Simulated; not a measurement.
EuCuAs, space group P6_3/mmc: site moment.

Computed with an electronic-structure code: PBEsol with U = 6 eV on Eu f; plane-wave spin-polarised DFT, collinear, default PAW files, self-consistent single point. Run with cutoff 420 eV, 10×5×4 k-mesh, Fermi-Dirac occupations, smearing width 0.1 eV, initial order antiferro q=(0,1/2,0) +--+, supercell matrix ([1, 0, 0], [0, 2, 0], [0, 0, 1]), start orbitals atoms, starting moments 7 -7 -7 7 0 0 0 0 0 0 0 0 μB. The program's warnings: filled band counts differ across k points and stability check not made. Functional: PBEsol with U = 6 eV on Eu f. The state is antiferromagnetic and need not be the lowest. The cell is a computed entry of a database, at its computed volume; whether it is the phase that this substance takes at low temperature was not checked, so the results belong to this structure alone. The 4f shell is half filled, so it carries no orbital moment to first order.

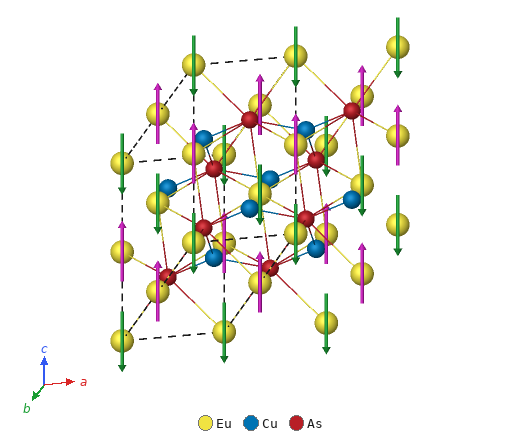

Site moment as arrows, the longest 6.90 μB. Up and down stand for the sign. Arrows give size and sign along the axis of quantisation, drawn up and down the page. The two directions have two colours. Bonds to atoms that aren't drawn are left out. 2×1×1 cells are drawn. Some periodic images of atoms are drawn too.

**Question.** What does this show?

Of the site moment by atom, the largest in size is 6.90 μB, on Eu1. By Hund's rule a half-filled 4f shell holds seven parallel spins, so Eu carries about 7 μB. Opposed moments of equal size cancel, so the cell has no net moment. Symmetry leaves 3 kinds of site among the 12 atoms, and equivalent atoms carry values of equal size.

Site moment by atom:

| atom | site moment (μB) |
| --- | --- |
| Eu1 | 6.90 |
| Eu2 | -6.90 |
| Eu3 | -6.90 |
| Eu4 | 6.90 |
| Cu5 | 0.00 |
| Cu6 | 0.00 |
| Cu7 | 0.00 |
| Cu8 | 0.00 |
| As9 | 0.00 |
| As10 | 0.00 |
| As11 | 0.00 |
| As12 | 0.00 |

Cost of the run (SCF, PBEsol+U, spin-polarised, EuCuAs, 12 atoms, k-mesh 10×5×4, cutoff 420 eV): 2 min of wall time on 8 threads of Intel Xeon Platinum 8259CL at 2.50GHz (Skylake/Cascade Lake), shared host.

[Hosts, paths, dates, database ids (printed as entryN), source tags and the programs' standing remarks are cut or masked in the printed files.]

[Where a cell is said to come from a database of computed structures, the database is the Materials Project.]
